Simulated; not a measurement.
# BaGdCuSe3 (Cmcm): the equilibrium volume, part 2 of 2

At what volume is BaGdCuSe3 (Cmcm) free of pressure?

DFT PBE+U (U_eff = 3 eV on Gd 4f, 4 eV on Cu 3d), scalar-relativistic, plane waves, PAW.

### Step 3. Relaxing cell and atoms

Contents of input.yaml:

```yaml
crystal:
  lattice:
    - [2.09889996, -6.96982876, 0.0]
    - [2.09889996, 6.96982876, 0.0]
    - [0.0, 0.0, 10.70464563]
  atoms:
    - { symbol: Ba, position: [0.25364, 0.74636, 0.75] }
    - { symbol: Ba, position: [0.74636, 0.25364, 0.25] }
    - { symbol: Gd, position: [0.0, 0.0, 0.5], spin: 7.66 }
    - { symbol: Gd, position: [0.0, 0.0, 0.0], spin: 7.66 }
    - { symbol: Cu, position: [0.53244, 0.46756, 0.75] }
    - { symbol: Cu, position: [0.46756, 0.53244, 0.25] }
    - { symbol: Se, position: [0.63638, 0.36362, 0.56229] }
    - { symbol: Se, position: [0.36362, 0.63638, 0.06229] }
    - { symbol: Se, position: [0.36362, 0.63638, 0.43771] }
    - { symbol: Se, position: [0.63638, 0.36362, 0.93771] }
    - { symbol: Se, position: [0.93067, 0.06933, 0.75] }
    - { symbol: Se, position: [0.06933, 0.93067, 0.25] }
basis:
  ecutwfc: 420
kpoints:
  mp_grid: { grid: [6, 6, 4] }
hamiltonian:
  xc: pbe
  hubbard:
    sites:
      - { species: Gd, l: f, u_eff: 3.0 }
      - { species: Cu, l: d, u_eff: 4.0 }
scf:
  occupations: { method: gaussian, width: 0.02 }
  lower_state_search: "off"
output:
  forces: true
  stress: true
  eigenvalues: true
  populations: true
  hubbard: { sites: [{ species: Gd, l: f }] }
  write_density: true
  write_potential: true
  elf: true
  volumetric_format: npy
magnetization:
  spin_polarized: true
relax:
  adjacent_minimum: "off"
  f_tol: 0.005
  max_steps: 80
  cell: { stress_tol: 0.05 }
```

On the command line:

```sh
dft run input.yaml --threads 8 --pin off --max-ram 14336MiB --backend cpu --events-out ev --progress --plain --runs-dir out
```

The program printed:

```text
Warning: RAYON_NUM_THREADS=8 ignored (pool sized by the plan → 8); use --threads N
Ba: projections on atomic orbitals take those of the free atom [Kr 4d10] 5s2 5p6 6s2, of charge +0.00 (hamiltonian.pseudopotentials.projection_atoms); the dataset's partial waves leave at most 9.7e-6 of an orbital's norm unspanned inside its sphere
Gd: projections on atomic orbitals take those of the free atom [Kr 4d10] 4f7 5s2 5p6 5d1 6s2, of charge +0.00 (hamiltonian.pseudopotentials.projection_atoms); the dataset's partial waves leave at most 2.5e-4 of an orbital's norm unspanned inside its sphere
Cu: projections on atomic orbitals take those of the free atom [Ne] 3s2 3p6 3d10 4s1, of charge +0.00 (hamiltonian.pseudopotentials.projection_atoms); the dataset's partial waves leave at most 2.0e-6 of an orbital's norm unspanned inside its sphere
Se: projections on atomic orbitals take those of the free atom [Ar] 3d10 4s2 4p4, of charge +0.00 (hamiltonian.pseudopotentials.projection_atoms); the dataset's partial waves leave at most 2.3e-6 of an orbital's norm unspanned inside its sphere
Engine: dft, aarch64-unknown-linux-gnu
Pseudopotentials: kind: paw
Pseudopotential: Ba, paw, valence charge 10, recommended cutoff 420 eV (normal), Ba.paw
Pseudopotential: Gd, paw, valence charge 18, recommended cutoff 420 eV (normal), Gd.paw
Pseudopotential: Cu, paw, valence charge 19, recommended cutoff 420 eV (normal), Cu.paw
Pseudopotential: Se, paw, valence charge 16, recommended cutoff 420 eV (normal), Se.paw
Functional definition: PBE
  parameter kappa = 0.804
  parameter beta = 0.06672455060314922
  exchange = pbe_x(kappa = kappa, mu = beta*pi^2/3)
  correlation = pbe_c(beta = beta)
Crystal: 12 atoms, lattice volume = 313.196 Å³
Basis set: ecut = 420 eV, 6095 PW (Γ), exchange–correlation on 100×100×144 points (8 copies of the dense FFT grid, shifted against one another)
Bands: 124, of which v1, the nominal top of the filled ones, is band 95 counted from 1 (94 counted from 0)
Symmetry: 8 space group operations
Space group: Cmcm (ITA 63), of the structure as read, at distance tolerance 6.8e-5 Å
Magnetic group: BNS 63.457 (UNI 555), of the structure as read, at distance tolerance 6.8e-5 Å
k-points: 39 of 144
Non-local potential: Ba, projectors of the file, l = 0: 3, l = 1: 2, l = 2: 2, l = 3: 2
Non-local potential: Gd, projectors of the file, l = 0: 3, l = 1: 2, l = 2: 2, l = 3: 3
Non-local potential: Cu, projectors of the file, l = 0: 3, l = 1: 2, l = 2: 3, l = 3: 1
Non-local potential: Se, projectors of the file, l = 0: 2, l = 1: 2, l = 2: 3, l = 3: 1
PAW form: soft (Blöchl's): semilocal exchange-correlation on the pseudo side does not see the compensation charge
PAW one-centre angular grid: Ba, 194 points (default); XC on 64 Gauss nodes
PAW one-centre angular grid: Gd, 590 points (default); XC on 64 Gauss nodes
PAW one-centre angular grid: Cu, 590 points (default); XC on 64 Gauss nodes
PAW one-centre angular grid: Se, 590 points (default); XC on 64 Gauss nodes
Initial density: superposition of atomic densities (chi_scale 0.1, normalization cell, long waves kept (reshape's long-wave potential 0.00 eV rms))
Starting moments: Σ|m| = 15.32 μB on 2 of 12 sites
Initial wavefunctions: pseudopotential atomic-orbital guess
Functional: x = pbe(κ = 0.804, μ = 0.2195149727645171), c = pbe(β = 0.06672455060314922)
SCF iter   1: F=—  HF=-76660.407549 eV  |F-HF|=—  |Δ(HF+E_count)|=         —  Δρ=3.83e-1 (↑1.46e-1 ↓3.83e-1)  dr2=1.07e3  dr2_m=5.52e1  M=2.202 μB ∫|m|=2.279 μB  β_m=0.30  ethr=3.10e-3  ⟨swp⟩=6.3  Hψ=40306  notcnv=0  defer=434
preconditioner: auto → Kerker (q_TF=auto, 2.510 Å⁻¹)  [metal: Δε(μ)=0.003 eV  Ē_g=9.430 eV  σ=0.020 eV  W_gap=0.08  n_scr=80 (ndim 8)  ℏωp=21.0 eV  f_vac=0.000  D(μ)=11.18/eV (n_scr^D=88)]
spin=Collinear: Kerker preconditioning applied to the charge; magnetization (m = ρ↑ − ρ↓) channel mixes plain (no charge-response kernel on spin).
SCF iter   2: F=—  HF=-76852.380047 eV  |F-HF|=—  |Δ(HF+E_count)|=    1.92e2  Δρ=4.14e-1 (↑4.14e-1 ↓2.28e-1)  dr2=1.52e3  dr2_m=2.98e1  M=1.021 μB ∫|m|=1.313 μB  β_m=0.30  ethr=3.10e-3  ⟨swp⟩=8.1  Hψ=30692  notcnv=0  defer=1505
SCF iter   3: F=—  HF=-76651.497019 eV  |F-HF|=—  |Δ(HF+E_count)|=    2.01e2  Δρ=2.10e-1 (↑4.60e-2 ↓2.10e-1)  dr2=1.10e2  dr2_m=3.84e1  M=12.432 μB ∫|m|=12.690 μB  β_m=1.00  ethr=3.10e-3  ⟨swp⟩=5.9  Hψ=26713  notcnv=0  defer=1387
SCF iter   4: F=—  HF=-76631.327446 eV  |F-HF|=—  |Δ(HF+E_count)|=    2.02e1  Δρ=6.23e-2 (↑6.23e-2 ↓4.19e-2)  dr2=5.78e0  dr2_m=7.34e0  M=13.589 μB ∫|m|=13.605 μB  β_m=1.00  ethr=3.10e-3  ⟨swp⟩=4.5  Hψ=24700  notcnv=0  defer=1356
SCF iter   5: F=—  HF=-76635.228569 eV  |F-HF|=—  |Δ(HF+E_count)|=    3.90e0  Δρ=2.72e-2 (↑2.72e-2 ↓2.10e-2)  dr2=1.07e0  dr2_m=1.47e0  M=14.000 μB ∫|m|=14.015 μB  β_m=0.30  ethr=3.04e-3  ⟨swp⟩=2.7  Hψ=15545  notcnv=0  defer=1393
Mixer restart at iter 5: flushing history
spin-set hold released at iteration 5 (site moments contracting): the magnetisation degrees of freedom join the quasi-Newton model from the next iteration; the mixer history was flushed
SCF iter   6: F=—  HF=-76641.053945 eV  |F-HF|=—  |Δ(HF+E_count)|=    5.83e0  Δρ=2.68e-2 (↑1.61e-2 ↓2.68e-2)  dr2=9.37e-1  dr2_m=1.21e0  M=14.000 μB ∫|m|=14.223 μB  β_m=0.65  ethr=5.63e-4  ⟨swp⟩=4.1  Hψ=20530  notcnv=0  defer=1379
SCF iter   7: F=—  HF=-76655.270009 eV  |F-HF|=—  |Δ(HF+E_count)|=    1.42e1  Δρ=3.55e-1 (↑1.32e-1 ↓3.55e-1)  dr2=6.26e2  dr2_m=7.55e1  M=4.559 μB ∫|m|=5.606 μB  β_m=0.37  ethr=4.93e-4  ⟨swp⟩=6.0  Hψ=26424  notcnv=0  defer=1376  recentre
SCF iter   8: F=—  HF=-76647.051748 eV  |F-HF|=—  |Δ(HF+E_count)|=    8.22e0  Δρ=1.70e-2 (↑7.42e-3 ↓1.70e-2)  dr2=1.71e0  dr2_m=1.32e-1  M=14.000 μB ∫|m|=14.323 μB  β_m=0.39  ethr=4.93e-4  ⟨swp⟩=5.6  Hψ=28153  notcnv=0  defer=1379
SCF iter   9: F=—  HF=-76646.954790 eV  |F-HF|=—  |Δ(HF+E_count)|=   9.70e-2  Δρ=1.52e-2 (↑5.50e-3 ↓1.52e-2)  dr2=1.25e0  dr2_m=1.29e-1  M=14.000 μB ∫|m|=14.329 μB  β_m=0.65  ethr=4.93e-4  ⟨swp⟩=4.4  Hψ=16613  notcnv=0  defer=1299
SCF iter  10: F=—  HF=-76646.882194 eV  |F-HF|=—  |Δ(HF+E_count)|=   7.26e-2  Δρ=1.31e-2 (↑5.17e-3 ↓1.31e-2)  dr2=9.35e-1  dr2_m=1.03e-1  M=14.000 μB ∫|m|=14.338 μB  β_m=0.59  ethr=4.93e-4  ⟨swp⟩=3.4  Hψ=13052  notcnv=0  defer=1306
SCF iter  11: F=—  HF=-76646.805484 eV  |F-HF|=—  |Δ(HF+E_count)|=   7.67e-2  Δρ=1.09e-2 (↑2.83e-3 ↓1.09e-2)  dr2=5.75e-1  dr2_m=7.86e-2  M=14.000 μB ∫|m|=14.342 μB  β_m=0.42  ethr=4.92e-4  ⟨swp⟩=3.4  Hψ=14685  notcnv=0  defer=1309
SCF iter  12: F=—  HF=-76646.761735 eV  |F-HF|=—  |Δ(HF+E_count)|=   4.37e-2  Δρ=9.47e-3 (↑3.16e-3 ↓9.47e-3)  dr2=4.46e-1  dr2_m=6.18e-2  M=14.000 μB ∫|m|=14.342 μB  β_m=0.29  ethr=3.02e-4  ⟨swp⟩=3.1  Hψ=13720  notcnv=0  defer=1307
SCF iter  13: F=—  HF=-76646.715932 eV  |F-HF|=—  |Δ(HF+E_count)|=   4.58e-2  Δρ=7.38e-3 (↑2.39e-3 ↓7.38e-3)  dr2=2.80e-1  dr2_m=3.63e-2  M=14.000 μB ∫|m|=14.339 μB  β_m=0.18  ethr=2.35e-4  ⟨swp⟩=3.7  Hψ=13618  notcnv=0  defer=1302
SCF iter  14: F=—  HF=-76646.683411 eV  |F-HF|=—  |Δ(HF+E_count)|=   3.25e-2  Δρ=5.48e-3 (↑1.76e-3 ↓5.48e-3)  dr2=1.63e-1  dr2_m=1.93e-2  M=14.000 μB ∫|m|=14.335 μB  β_m=0.05  ethr=1.47e-4  ⟨swp⟩=3.5  Hψ=12812  notcnv=0  defer=1301
SCF iter  15: F=—  HF=-76646.644812 eV  |F-HF|=—  |Δ(HF+E_count)|=   3.86e-2  Δρ=2.37e-3 (↑4.41e-4 ↓2.37e-3)  dr2=2.72e-2  dr2_m=4.37e-3  M=14.000 μB ∫|m|=14.327 μB  β_m=0.40  ethr=8.59e-5  ⟨swp⟩=4.1  Hψ=17952  notcnv=0  defer=1325
SCF iter  16: F=—  HF=-76646.639211 eV  |F-HF|=—  |Δ(HF+E_count)|=   5.60e-3  Δρ=5.68e-4 (↑4.47e-4 ↓5.68e-4)  dr2=2.88e-3  dr2_m=3.99e-4  M=14.000 μB ∫|m|=14.314 μB  β_m=0.70  ethr=1.43e-5  ⟨swp⟩=4.1  Hψ=17954  notcnv=0  defer=1338
SCF iter  17: F=—  HF=-76646.639496 eV  |F-HF|=—  |Δ(HF+E_count)|=   2.85e-4  Δρ=1.87e-4 (↑1.85e-4 ↓1.87e-4)  dr2=8.94e-4  dr2_m=2.20e-5  M=14.000 μB ∫|m|=14.312 μB  β_m=0.85  ethr=1.52e-6  ⟨swp⟩=2.3  Hψ=16467  notcnv=0  defer=1339
SCF iter  18: F=—  HF=-76646.639461 eV  |F-HF|=—  |Δ(HF+E_count)|=   3.47e-5  Δρ=8.91e-5 (↑8.83e-5 ↓8.91e-5)  dr2=1.44e-4  dr2_m=6.24e-7  M=14.000 μB ∫|m|=14.311 μB  β_m=0.80  ethr=4.70e-7  ⟨swp⟩=2.1  Hψ=13853  notcnv=0  defer=1339
SCF iter  19: F=—  HF=-76646.639437 eV  |F-HF|=—  |Δ(HF+E_count)|=   2.39e-5  Δρ=4.67e-5 (↑4.08e-5 ↓4.67e-5)  dr2=3.56e-5  dr2_m=1.96e-7  M=14.000 μB ∫|m|=14.311 μB  β_m=0.89  ethr=7.56e-8  ⟨swp⟩=2.1  Hψ=16114  notcnv=0  defer=1339
SCF iter  20: F=—  HF=-76646.639695 eV  |F-HF|=—  |Δ(HF+E_count)|=   2.57e-4  Δρ=2.31e-5 (↑1.98e-5 ↓2.31e-5)  dr2=1.02e-5  dr2_m=1.74e-8  M=14.000 μB ∫|m|=14.311 μB  β_m=0.88  ethr=1.87e-8  ⟨swp⟩=2.0  Hψ=15653  notcnv=0  defer=1339
SCF iter  21: F=—  HF=-76646.639693 eV  |F-HF|=—  |Δ(HF+E_count)|=   1.46e-6  Δρ=1.65e-5 (↑1.59e-5 ↓1.65e-5)  dr2=3.12e-6  dr2_m=3.02e-8  M=14.000 μB ∫|m|=14.311 μB  β_m=0.91  ethr=5.35e-9  ⟨swp⟩=2.0  Hψ=15375  notcnv=0  defer=1339
SCF iter  22: F=—  HF=-76646.639693 eV  |F-HF|=—  |Δ(HF+E_count)|=   1.72e-8  Δρ=1.09e-5 (↑1.09e-5 ↓1.09e-5)  dr2=1.42e-6  dr2_m=1.30e-8  M=14.000 μB ∫|m|=14.311 μB  β_m=0.80  ethr=1.64e-9  ⟨swp⟩=2.1  Hψ=15751  notcnv=0  defer=1339
SCF iter  23: F=—  HF=-76646.639693 eV  |F-HF|=—  |Δ(HF+E_count)|=   3.17e-7  Δρ=4.65e-6 (↑4.65e-6 ↓4.25e-6)  dr2=3.34e-7  dr2_m=2.65e-9  M=14.000 μB ∫|m|=14.311 μB  β_m=0.75  ethr=7.49e-10  ⟨swp⟩=2.5  Hψ=15801  notcnv=0  defer=1339
SCF iter  24: F=-76646.639693 eV  HF=-76646.639693 eV  |F-HF|=1.75e-8  |Δ(HF+E_count)|=   5.80e-8  Δρ=1.26e-6 (↑1.23e-6 ↓1.26e-6)  dr2=5.98e-8  dr2_m=1.12e-10  M=14.000 μB ∫|m|=14.311 μB  ethr=5.26e-11  ⟨swp⟩=18.5  Hψ=89938  notcnv=0
SCF 1 converged in 24 iterations: F = -76646.639693 eV  dr2 = 5.98e-8
relax step   1: F+E_penalty+E_count = -76646.63969283 eV  Δ(F+E_penalty+E_count) = +0.000e0 eV  max|allowed force component| = 7.682e-2 eV/Å  Δτ_max = 0.0000 Å  P = +1.193 GPa  Ω = 313.196 Å³  (24 SCF iters, dr2 threshold 1.00e-7 eV, accepted)
[... 18 lines left out ...]
relax step   2: F+E_penalty+E_count = -76646.65610672 eV  Δ(F+E_penalty+E_count) = -1.641e-2 eV  max|allowed force component| = 6.294e-2 eV/Å  Δτ_max = 0.0338 Å  P = -0.610 GPa  Ω = 325.099 Å³  energy of the carried Pulay correction = -1.600e-3 eV  (8 SCF iters, dr2 threshold 1.20e-6 eV, accepted)
[... 31 lines left out ...]
relax step   4: F+E_penalty+E_count = -76646.66866380 eV  Δ(F+E_penalty+E_count) = -9.251e-4 eV  max|allowed force component| = 7.943e-3 eV/Å  Δτ_max = 0.0083 Å  P = +0.002 GPa  Ω = 321.054 Å³  energy of the carried Pulay correction = -1.063e-3 eV  (7 SCF iters, dr2 threshold 4.63e-8 eV, accepted)
[... 30 lines left out ...]
relax step   6: F+E_penalty+E_count = -76646.66973309 eV  Δ(F+E_penalty+E_count) = -1.046e-3 eV  max|allowed force component| = 3.025e-3 eV/Å  Δτ_max = 0.0000 Å  P = -0.002 GPa  Ω = 321.131 Å³  stress off target by 5.96e-3 GPa  SCF on the basis re-selected at this cell (its energy is not comparable with the rows above)  (9 SCF iters)
[... 1 line left out ...]
SCF converged after 9 iterations
Magnetization: 14.0000 μB (102.0000 up, 88.0000 down)
Absolute magnetization: 14.3097 μB (∫|ρ↑−ρ↓|, with the PAW one-centre terms)
Spin contamination: 0.0252 ħ² per cell (⟨S²⟩ above its minimum at these occupations)
Per-site moments (μB) at R_I (Å): [(-0.0015422472224797547, 1.3482019675516344), (-0.0015422472224790637, 1.3482019675516344), (6.971786418794582, 1.1881902389465613), (6.9717864187945855, 1.1881902389465617), (-0.003123166509587736, 1.0260716149049909), (-0.0031231665095875784, 1.026071614904991), (-0.017164179622888336, 1.0260716149049913), (-0.01716417962288912, 1.0260716149049913), (-0.017164179622888066, 1.026071614904991), (-0.01716417962288873, 1.0260716149049909), (-0.01282418601801762, 1.0519432531459276), (-0.012824186018017113, 1.0519432531459276)]
Free energy (F): -76646.669733 eV
Harris-Foulkes:  -76646.669733 eV  (|F-HF|=8.73e-11)
Internal energy: -76646.669733 eV  (E = F + TS)
E sigma→0 (E₀):  -76646.669733 eV
Fermi energy:    9.789036 eV
--- Per-component energies (eV) ---
  E_band       = -3353.547832
  E_kinetic    = 2461.036620
  E_local      = -34324.467904  (includes V_loc(G=0)·N_el)
  E_nonlocal   = -2084.432011
  E_hartree    = 16079.987792
  E_xc         = -1611.363774
  E_vxc        = -1602.911851  (∫ρ·V_xc dr)
  E_hubbard    = 0.728397  (on-site DFT+U / exact-exchange correction)
  E_vhub       = -59.226479  (the Hubbard potential's part of the band-sum identity)
  E_paw        = -38162.348072  (= ΣΔE_a)
  E_vpaw       = 96.481856  (= ΣTr[D̂ρ^β])
  E_aug_tail   = -0.003007  (compensation charges beyond the density's cutoff)
  E_ewald      = -19005.807773
  E_smearing   = -0.000000  (= −TS)
  E_closure    = 0.000000  (closes the sum)
  Σ components = -76646.669733   (vs F -76646.669733, Δ=0.00e0)
--- Forces (eV/Å), atoms counted from 1 ---
  atom   1  Ba     0.00000000     0.00255263     0.00000000
  atom   2  Ba     0.00000000    -0.00255263     0.00000000
  atom   3  Gd     0.00000000     0.00000000     0.00000000
  atom   4  Gd    -0.00000000     0.00000000     0.00000000
  atom   5  Cu     0.00000000    -0.00092732     0.00000000
  atom   6  Cu     0.00000000     0.00092732     0.00000000
  atom   7  Se     0.00000000    -0.00257490     0.00247872
  atom   8  Se     0.00000000     0.00257490     0.00247872
  atom   9  Se     0.00000000     0.00257490    -0.00247872
  atom  10  Se     0.00000000    -0.00257490    -0.00247872
  atom  11  Se     0.00000000     0.00302475     0.00000000
  atom  12  Se     0.00000000    -0.00302475     0.00000000
  max |Σ_I F_I| component: 2.60e-18 eV/Å
--- Stress (GPa, compression-positive) ---
        0.004315       0.000000       0.000000
        0.000000      -0.003281       0.000000
        0.000000       0.000000      -0.005963
  P = ⅓ Tr σ = -0.0016 GPa (-0.016 kbar)
--- Band table (eV; the first three rows and the last of 78) ---
[... 4 lines left out ...]
Occupation matrices written to <dir>
--- Relaxed structure (5 steps of the walk, 5 accepted, 1 SCFs on fresh bases) ---
  F+E_penalty+E_count = -76646.66973309 eV   max|allowed force component| = 3.025e-3 eV/Å   (the final SCF, on the basis selected at the relaxed cell)
  cell:  # Å, volume = 321.1308 Å³
    - [2.111096700341155, -7.035241722794953, 0.0]
    - [2.111096700341155, 7.035241722794953, 0.0]
    - [0.0, 0.0, 10.810974736817583]
  atoms:
    - { symbol: Ba, position: [0.2518774110169768, 0.7481225889830232, 0.75] }
    - { symbol: Ba, position: [0.7481225889830232, 0.2518774110169768, 0.25] }
    - { symbol: Gd, position: [-4.1481733523890406e-20, 4.148173352389049e-20, 0.5] }
    - { symbol: Gd, position: [-4.148173352389043e-20, 4.1481733523890466e-20, -5.401777682751145e-20] }
    - { symbol: Cu, position: [0.530879560727433, 0.4691204392725669, 0.75] }
    - { symbol: Cu, position: [0.4691204392725669, 0.530879560727433, 0.25] }
    - { symbol: Se, position: [0.6346685604304192, 0.3653314395695808, 0.5637414041213079] }
    - { symbol: Se, position: [0.3653314395695808, 0.6346685604304192, 0.06374140412130794] }
    - { symbol: Se, position: [0.3653314395695808, 0.6346685604304192, 0.43625859587869203] }
    - { symbol: Se, position: [0.6346685604304192, 0.3653314395695808, 0.936258595878692] }
    - { symbol: Se, position: [0.929205770157657, 0.07079422984234296, 0.75] }
    - { symbol: Se, position: [0.07079422984234296, 0.929205770157657, 0.25] }
--- Löwdin populations: 12 sites ---
  site symbol       q [e]    m [muB]
     0     Ba      8.3309    -0.0022
     1     Ba      8.3309    -0.0022
     2     Gd     17.4902     7.0687
     3     Gd     17.4902     7.0687
     4     Cu     18.4742    -0.0041
     5     Cu     18.4742    -0.0041
     6     Se     16.7558    -0.0255
     7     Se     16.7558    -0.0255
     8     Se     16.7558    -0.0255
     9     Se     16.7558    -0.0255
    10     Se     16.7226    -0.0156
    11     Se     16.7226    -0.0156
  spilling = 0.004953 (of n_electrons = 190.000000)
--- Occupation matrices: 2 shells (run DFT+U table (all-electron-ortho-atomic); ε = 2.42e-5) ---
  Gd2 f_4F: site group C2h (2/m)
  Gd2 f_4F up     Tr n = 6.9975  λ = 0.999 0.999 1.000 1.000 1.000 1.000 1.000  [x(x2-3y2) 0.56 (T1u 0.98) Au(1.00) | yz2 0.64 (T1u 0.99) Bu(1.00) | z3 0.51 (T1u 1.00) Bu(1.00) | 3× xz2 0.29 (T2u 0.98) Au(0.67) | z(x2-y2) 0.39 (A2u 0.96) Bu(1.00)]
  Gd2 f_4F dn     Tr n = 0.0704  λ = 0.001 0.004 0.005 0.006 0.017 0.018 0.020  [z(x2-y2) 0.51 (A2u 0.99) Bu(1.00) | x(x2-3y2) 0.63 (T2u 1.00) Au(1.00) | z(x2-y2) 0.41 (T2u 0.99) Bu(1.00) | xz2 0.52 (T2u 0.95) Au(1.00) | y(3x2-y2) 0.59 (T1u 1.00) Bu(1.00) | xz2 0.38 (T1u 0.95) Au(1.00) | z3 0.51 (T1u 1.00) Bu(1.00)]
  Gd3 f_4F: site group C2h (2/m)
  Gd3 f_4F up     Tr n = 6.9975  λ = 0.999 0.999 1.000 1.000 1.000 1.000 1.000  [x(x2-3y2) 0.56 (T1u 0.98) Au(1.00) | yz2 0.64 (T1u 0.99) Bu(1.00) | z3 0.51 (T1u 1.00) Bu(1.00) | 3× xz2 0.29 (T2u 0.98) Au(0.67) | z(x2-y2) 0.39 (A2u 0.96) Bu(1.00)]
  Gd3 f_4F dn     Tr n = 0.0704  λ = 0.001 0.004 0.005 0.006 0.017 0.018 0.020  [z(x2-y2) 0.51 (A2u 0.99) Bu(1.00) | x(x2-3y2) 0.63 (T2u 1.00) Au(1.00) | z(x2-y2) 0.41 (T2u 0.99) Bu(1.00) | xz2 0.52 (T2u 0.95) Au(1.00) | y(3x2-y2) 0.59 (T1u 1.00) Bu(1.00) | xz2 0.38 (T1u 0.95) Au(1.00) | z3 0.51 (T1u 1.00) Bu(1.00)]
  Tr n, λ and their labels are of the run-group-symmetrised matrices; stabiliser: 8 of 16 elements of G0×{1,Θ} (closed), max defect 9.8e-16 at τ = 5.1e-6
```

Run time: 4.2 min. Hardware: 8 threads of Arm Neoverse V2, shared host; peak memory 3.8 GiB.

The steps of the relaxation:

```csv
step,energy from step 1 (meV/atom),largest force component (eV/Å),pressure (GPa),volume (Å³/atom)
1,0.0,0.077,1.19,26.100
2,-1.4,0.063,-0.61,27.092
3,-2.3,0.027,-0.04,26.794
4,-2.4,0.008,0.00,26.755
5,-2.4,0.003,0.00,26.761
6,-2.5,0.003,0.00,26.761
```

Step 1 is the start. Step 6 repeats the geometry before it on a plane-wave basis chosen anew for the final cell, which shifts the energy by -0.1 meV/atom. The run keeps the 8 symmetry operations that it found, so it can't reach a distortion that breaks them.

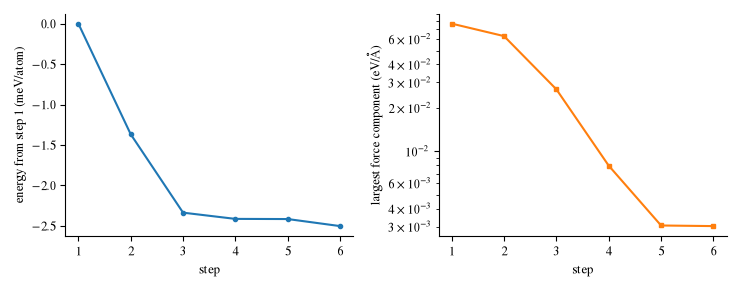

Energy (left) and largest force (right) by step.

Result: volume 26.761 Å³/atom, pressure 0.00 GPa, gap on the mesh 1.09 eV, spin moments in the atoms' spheres Gd 6.97 μB.

### Step 4. The cell, before and after

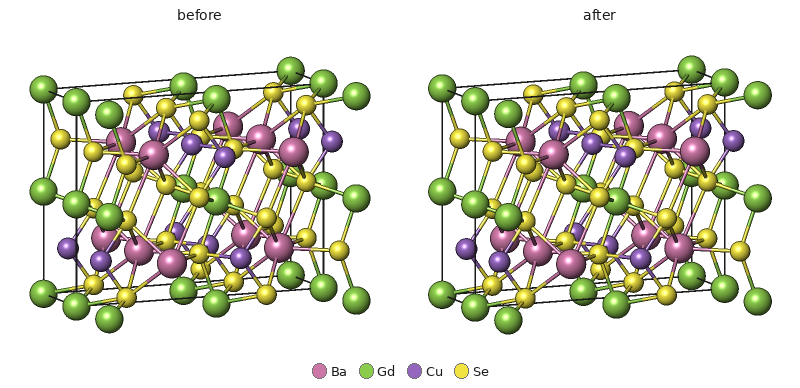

Before and after, drawn at the same scale. Drawn in the start's conventional cell.

How the cell compares, before and after:

| cell as typed | before | after | change |
| --- | --- | --- | --- |
| a (Å) | 7.279 | 7.345 | +0.9 % |
| b (Å) | 7.279 | 7.345 | +0.9 % |
| c (Å) | 10.705 | 10.811 | +1.0 % |
| γ (°) | 146.48 | 146.59 | +0.11° |
| volume (Å³/atom) | 26.100 | 26.761 | +2.5 % |
| shortest distance (Å) | 2.477 | 2.487 | +0.4 % |
| space group | Cmcm | Cmcm | same |

### Step 5. Results

The summary covers parts 1 to 2. Changes of volume or cell count from the first structure of part 1.

| quantity | value |
| --- | --- |
| volume | 26.761 Å³/atom |
| pressure | 0.00 GPa |
| conventional cell | a = 4.222 Å, b = 14.070 Å, c = 10.811 Å, α = 90.00°, β = 90.00°, γ = 90.00° |
| gap on the mesh | 1.09 eV |
| spin moments in spheres | Gd 6.97 μB |

**Reading.** Over the 2 runs shown the cell moved from 26.10 to 26.76 Å³/atom, a change of +2.5 %, where the pressure is zero within 0.01 GPa. Open d and f shells can converge to several self-consistent states; these numbers belong to the ones reached here. Spin–orbit coupling is left out, though the cell holds Gd; it splits the 4f levels.
